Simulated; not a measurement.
Run report: ZnO₂, single-point calculation

The run: single-point calculation of ZnO₂ (P1, 12 atoms in the cell). Method and program: DFT PBE, scalar-relativistic, plane waves, PAW, no spin polarisation.

The structure derives from a Materials Project entry. It belongs to a series of runs on one base structure; here: all O atoms moved 0.3 A in one direction. Figures and captions count atoms from 1; the log counts them from 0 in places.

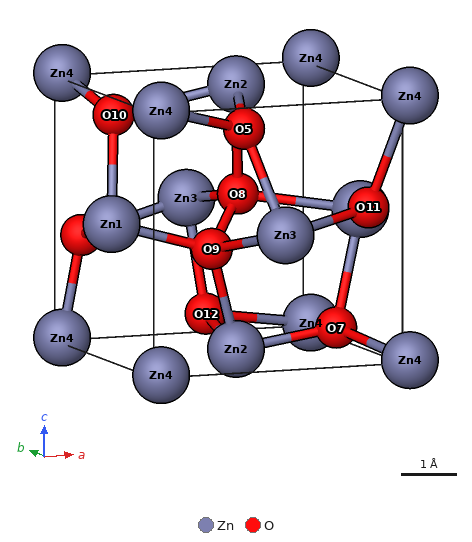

The input geometry (ball-and-stick view of the cell of the calculation, seen slightly off an axis; atoms are numbered from 1 in the order of the input).

## Summary

```json
{"quantity": "outcome", "value": "converged"}
{"quantity": "space group (tolerance 0.01 Å)", "value": "P1 (1)"}
{"quantity": "electrons treated", "value": "96"}
{"quantity": "free energy", "value": "−17803.4724 eV"}
{"quantity": "Fermi energy", "value": "9.294 eV"}
{"quantity": "gap on the k-point mesh", "value": "2.34 eV"}
{"quantity": "pressure", "value": "5.00 GPa"}
{"quantity": "largest force (length of the vector)", "value": "2.206 eV/Å"}
{"quantity": "hardware", "value": "2 threads of Arm Neoverse V2, 24 GiB of memory available, shared host"}
{"quantity": "wall time", "value": "10 s (CPU time 20 s)"}
{"quantity": "peak memory", "value": "0.46 GiB"}
```

## The input
```yaml
crystal:
  lattice:
    - [4.9489338518, 0.0, 0.0]
    - [0.0, 4.9489338518, 0.0]
    - [0.0, 0.0, 4.9489338518]
  atoms:
    - { symbol: Zn, position: [0.016554913, 0.4665626697, 0.5155264203] }
    - { symbol: Zn, position: [0.516554913, 0.4665626697, 0.0155264203] }
    - { symbol: Zn, position: [0.516554913, -0.0334373303, 0.5155264203] }
    - { symbol: Zn, position: [0.016554913, -0.0334373303, 0.0155264203] }
    - { symbol: O, position: [0.4045579132, 0.1038832955, 0.9050721596] }
    - { symbol: O, position: [0.0788871738, 0.9295540349, 0.4050721596] }
    - { symbol: O, position: [0.9045579132, 0.4295540349, 0.0794014202] }
    - { symbol: O, position: [0.5788871738, 0.6038832955, 0.5794014202] }
    - { symbol: O, position: [0.4045579132, 0.4295540349, 0.4050721596] }
    - { symbol: O, position: [0.0788871738, 0.6038832955, 0.9050721596] }
    - { symbol: O, position: [0.9045579132, 0.1038832955, 0.5794014202] }
    - { symbol: O, position: [0.5788871738, 0.9295540349, 0.0794014202] }
basis:
  ecutwfc: 420
kpoints:
  mp_grid: { grid: [4, 4, 4] }
hamiltonian:
  xc: pbe
scf:
  occupations: { method: gaussian, width: 0.05 }
output:
  forces: true
  stress: true
  eigenvalues: true
```

Command:
```bash
dft run input.yaml --threads 2 --pin off --max-ram 5120MiB --backend cpu --events-out ev --progress --plain --runs-dir out
```

## What the program printed
```
Engine: dft, aarch64-unknown-linux-gnu
Pseudopotentials: kind: paw
Pseudopotential: Zn, paw, valence charge 12, recommended cutoff 420 eV (normal), Zn.paw
Pseudopotential: O, paw, valence charge 6, recommended cutoff 420 eV (normal), O.paw
Functional definition: PBE
  parameter kappa = 0.804
  parameter beta = 0.06672455060314922
  exchange = pbe_x(kappa = kappa, mu = beta*pi^2/3)
  correlation = pbe_c(beta = beta)
Crystal: 12 atoms, lattice volume = 121.209 Å³
Basis set: ecut = 420 eV, 2373 PW (Γ), exchange–correlation on 72×72×72 points (8 copies of the dense FFT grid, shifted against one another)
Bands: 60, of which v1, the nominal top of the filled ones, is band 48 counted from 1 (47 counted from 0)
Symmetry: 1 space group operations
Space group: P1 (ITA 1), of the structure as read, at distance tolerance 4.9e-5 Å
k-points: 36 of 64 (time reversal used)
Non-local potential: Zn, projectors of the file, l = 0: 2, l = 1: 2, l = 2: 3, l = 3: 1
Non-local potential: O, projectors of the file, l = 0: 2, l = 1: 2, l = 2: 1
PAW form: soft (Blöchl's): semilocal exchange-correlation on the pseudo side does not see the compensation charge
PAW one-centre angular grid: Zn, 590 points (default); XC on 64 Gauss nodes
PAW one-centre angular grid: O, 110 points (default); XC on 64 Gauss nodes
Initial density: superposition of atomic densities (neutral atoms: chi_scale 0, normalization atom), corrected by the library's trained network
Initial wavefunctions: pseudopotential atomic-orbital guess
Functional: x = pbe(κ = 0.804, μ = 0.2195149727645171), c = pbe(β = 0.06672455060314922)
SCF iter   1: F=—  HF=-17803.469877 eV  |F-HF|=—  |Δ(HF+E_count)|=         —  Δρ=4.28e-3  dr2=1.14e-2  ethr=1.77e-3  ⟨swp⟩=6.7  Hψ=8452  notcnv=0  defer=23
preconditioner: auto → Resta (q_TF=auto, 2.624 Å⁻¹)  ε∞=7.3  [insulator: Δε(μ)=2.347 eV  Ē_g=13.171 eV  σ=0.050 eV  W_gap=1.00  n_scr=32 (ndim 8)  ℏωp=33.0 eV  f_vac=0.005  D(μ)=0.00/eV (n_scr^D=0)  ε∞_Penn≈7.3]
SCF iter   2: F=—  HF=-17803.471744 eV  |F-HF|=—  |Δ(HF+E_count)|=   1.87e-3  Δρ=1.92e-3  dr2=2.20e-3  ethr=1.19e-5  ⟨swp⟩=2.0  Hψ=3770  notcnv=0  defer=91
SCF iter   3: F=—  HF=-17803.472449 eV  |F-HF|=—  |Δ(HF+E_count)|=   7.05e-4  Δρ=9.93e-4  dr2=8.09e-4  ethr=2.29e-6  ⟨swp⟩=2.0  Hψ=3383  notcnv=0
automatic band count: iteration 3 solves 56 bands in place of 60: the levels show a gap, and the empty bands left out lie too high to hold charge; the band table lists the bands solved (type scf.n_extra_bands for more)
SCF iter   4: F=—  HF=-17803.472341 eV  |F-HF|=—  |Δ(HF+E_count)|=   1.08e-4  Δρ=2.40e-4  dr2=5.21e-5  ethr=8.43e-7  ⟨swp⟩=2.0  Hψ=3371  notcnv=0
SCF iter   5: F=—  HF=-17803.472404 eV  |F-HF|=—  |Δ(HF+E_count)|=   6.33e-5  Δρ=7.62e-5  dr2=5.17e-6  ethr=5.42e-8  ⟨swp⟩=2.0  Hψ=3653  notcnv=0
SCF iter   6: F=—  HF=-17803.472404 eV  |F-HF|=—  |Δ(HF+E_count)|=   2.71e-8  Δρ=2.74e-5  dr2=7.69e-7  ethr=5.38e-9  ⟨swp⟩=2.0  Hψ=3567  notcnv=0
SCF iter   7: F=—  HF=-17803.472404 eV  |F-HF|=—  |Δ(HF+E_count)|=   5.51e-8  Δρ=1.38e-5  dr2=1.66e-7  ethr=8.01e-10  ⟨swp⟩=2.0  Hψ=3414  notcnv=0
SCF iter   8: F=-17803.472404 eV  HF=-17803.472404 eV  |F-HF|=1.24e-8  |Δ(HF+E_count)|=   7.37e-8  Δρ=5.80e-6  dr2=3.46e-8  ethr=1.04e-10  ⟨swp⟩=6.0  Hψ=7824  notcnv=0
SCF 1 converged in 8 iterations: F = -17803.472404 eV  dr2 = 3.46e-8
  greatest PAW one-centre occupation: 0.992 electrons in one spin orbital (limit 2), on the Zn atom at site 2 (counted from 0), in its partial waves of l = 2
SCF converged after 8 iterations
Free energy (F): -17803.472404 eV
Harris-Foulkes:  -17803.472404 eV  (|F-HF|=1.24e-8)
Internal energy: -17803.472404 eV  (E = F + TS)
E sigma→0 (E₀):  -17803.472404 eV
Fermi energy:    9.293608 eV
--- Per-component energies (eV) ---
  E_band       = 105.399026
  E_kinetic    = 1912.372315
  E_local      = -8836.262879  (includes V_loc(G=0)·N_el)
  E_nonlocal   = 2871.454805
  E_hartree    = 3507.084646
  E_xc         = -1128.583712
  E_vxc        = -947.943163  (∫ρ·V_xc dr)
  E_paw        = -8595.866868  (= ΣΔE_a)
  E_vpaw       = -1908.405985  (= ΣTr[D̂ρ^β])
  E_aug_tail   = 0.017750  (compensation charges beyond the density's cutoff)
  E_ewald      = -7533.688460
  E_smearing   = -0.000000  (= −TS)
  E_closure    = -0.000000  (closes the sum)
  Σ components = -17803.472404   (vs F -17803.472404, Δ=0.00e0)
--- Forces (eV/Å), atoms counted from 1 ---
  atom   1  Zn    -0.27663620     1.46096693    -0.49122483
  atom   2  Zn    -0.45072124     1.30641245    -0.47596420
  atom   3  Zn    -0.75973563     1.93495077    -0.73904274
  atom   4  Zn    -0.74680414     1.57018055    -0.36212576
  atom   5  O     -0.10760068    -0.68528295    -0.16455483
  atom   6  O      0.36407724    -0.34684367     0.73575069
  atom   7  O      0.76654318    -0.36704384     0.32585381
  atom   8  O      0.42922548    -1.92485972     0.48432545
  atom   9  O      0.29261829    -0.24121647     0.32101989
  atom  10  O      0.28817056    -1.21304753    -0.19010072
  atom  11  O     -0.06779938    -1.08748513     0.30827455
  atom  12  O      0.26868088    -0.40678303     0.24780162
  max |Σ_I F_I| component: 5.16e-5 eV/Å
--- Stress (GPa, compression-positive) ---
        2.628393       0.340948      -0.077408
        0.340949       9.948436       0.305556
       -0.077407       0.305557       2.428003
  P = ⅓ Tr σ = 5.0016 GPa (50.016 kbar)
--- Band table (eV; the first three rows and the last of 36) ---
  k-point 0: bands = ["-14.0345", "-13.3779", "-13.3618", "-13.3154", "-7.8601", "-7.8071", "-7.7005", "-7.3972", "0.5257", "0.5974", "0.6900", "0.8749", "1.4487", "1.5063", "1.5732", "1.8642", "1.9164", "2.1150", "2.1717", "2.3558", "2.4030", "2.5516", "2.5768", "2.7259", "2.8475", "2.9454", "2.9598", "2.9963", "3.0044", "3.0123", "3.0291", "3.0326", "3.2355", "3.4158", "3.4857", "3.6412", "3.7583", "4.1488", "4.1825", "4.2137", "5.0014", "5.0440", "5.1846", "7.7697", "7.8310", "7.8698", "8.0779", "8.1254", "10.9753", "11.4498", "11.4902", "11.5534", "11.7463", "14.8590", "14.8858", "14.9087"]
  k-point 1: bands = ["-13.9358", "-13.4561", "-13.3614", "-13.3157", "-7.8676", "-7.8006", "-7.7125", "-7.4633", "0.4507", "0.5395", "0.5866", "0.7448", "1.3792", "1.4592", "1.5568", "1.6929", "1.8948", "1.9672", "2.0922", "2.2721", "2.5112", "2.5846", "2.6084", "2.7124", "2.8115", "2.8865", "2.9079", "2.9542", "2.9955", "3.0079", "3.0401", "3.1695", "3.3921", "3.4568", "3.7340", "3.8187", "3.9176", "4.0144", "4.3497", "4.5413", "5.1564", "5.6325", "5.7030", "7.4425", "7.5621", "7.6819", "7.8869", "8.0576", "10.4955", "11.2471", "11.4724", "11.6809", "12.4441", "14.4721", "14.7821", "14.8884"]
  k-point 2: bands = ["-13.7156", "-13.6741", "-13.3514", "-13.3076", "-7.8766", "-7.7827", "-7.7243", "-7.5387", "0.3444", "0.3688", "0.5227", "0.7063", "1.2776", "1.4423", "1.5645", "1.6571", "1.7831", "1.9369", "2.1350", "2.2034", "2.5294", "2.5648", "2.6568", "2.7297", "2.7833", "2.8014", "2.8864", "2.9177", "3.0127", "3.0173", "3.0572", "3.3942", "3.4794", "3.5650", "3.7538", "3.8046", "3.8719", "3.9645", "4.4951", "4.9310", "6.0067", "6.4357", "6.4921", "6.6778", "6.8706", "7.0822", "7.9184", "7.9921", "10.6659", "10.7465", "11.4723", "11.5485", "13.4882", "13.5740", "14.7334", "14.7982"]
  k-point 35: bands = ["-13.4986", "-13.4794", "-13.4744", "-13.4158", "-7.9944", "-7.9213", "-7.9119", "-7.7143", "0.4693", "0.5767", "0.5926", "0.6454", "1.0289", "1.0641", "1.3373", "1.3781", "1.5326", "1.5948", "1.8298", "1.8397", "2.7729", "2.8157", "2.8327", "2.8425", "2.8922", "2.9424", "2.9630", "2.9799", "2.9955", "3.0218", "3.0733", "3.0926", "3.9502", "3.9883", "4.0138", "4.1195", "5.3299", "5.3501", "5.5016", "5.5094", "6.2527", "6.2644", "6.3235", "6.3437", "6.5040", "6.5107", "6.5598", "6.5971", "11.6258", "11.6406", "11.6501", "11.6690", "14.4169", "14.4486", "14.4553", "14.5078"]
```

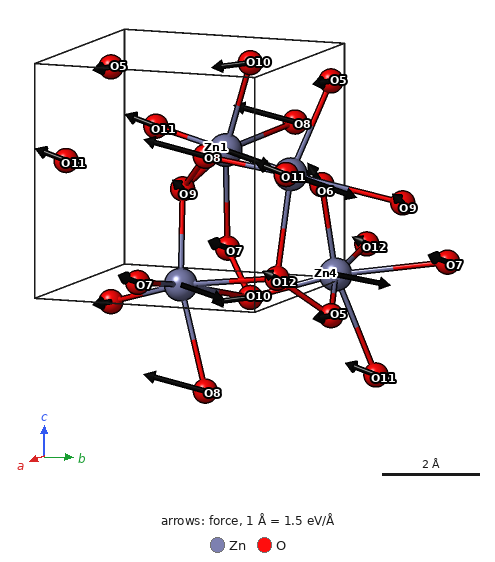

Forces on the atoms as black arrows (ball-and-stick view of the cell of the calculation, seen slightly off an axis; bonded neighbours outside the cell are drawn too; atoms are numbered from 1 in the order of the input). The largest act on Zn3 (2.21 eV/Å); O8 (2.03 eV/Å); Zn4 (1.78 eV/Å); Zn1 (1.57 eV/Å), among others. The geometry is not a stationary point of this energy.

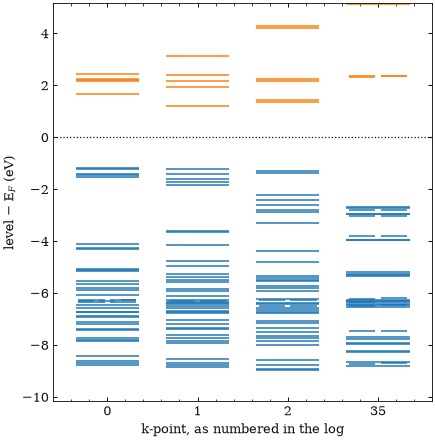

Kohn–Sham levels near the Fermi level (dotted) at the few k-points that the log prints; levels within 0.02 eV of each other stand side by side. Among these points the highest filled and lowest empty levels are 2.37 eV apart; the gap on the full mesh, 2.34 eV, has an edge at a point that isn't printed.
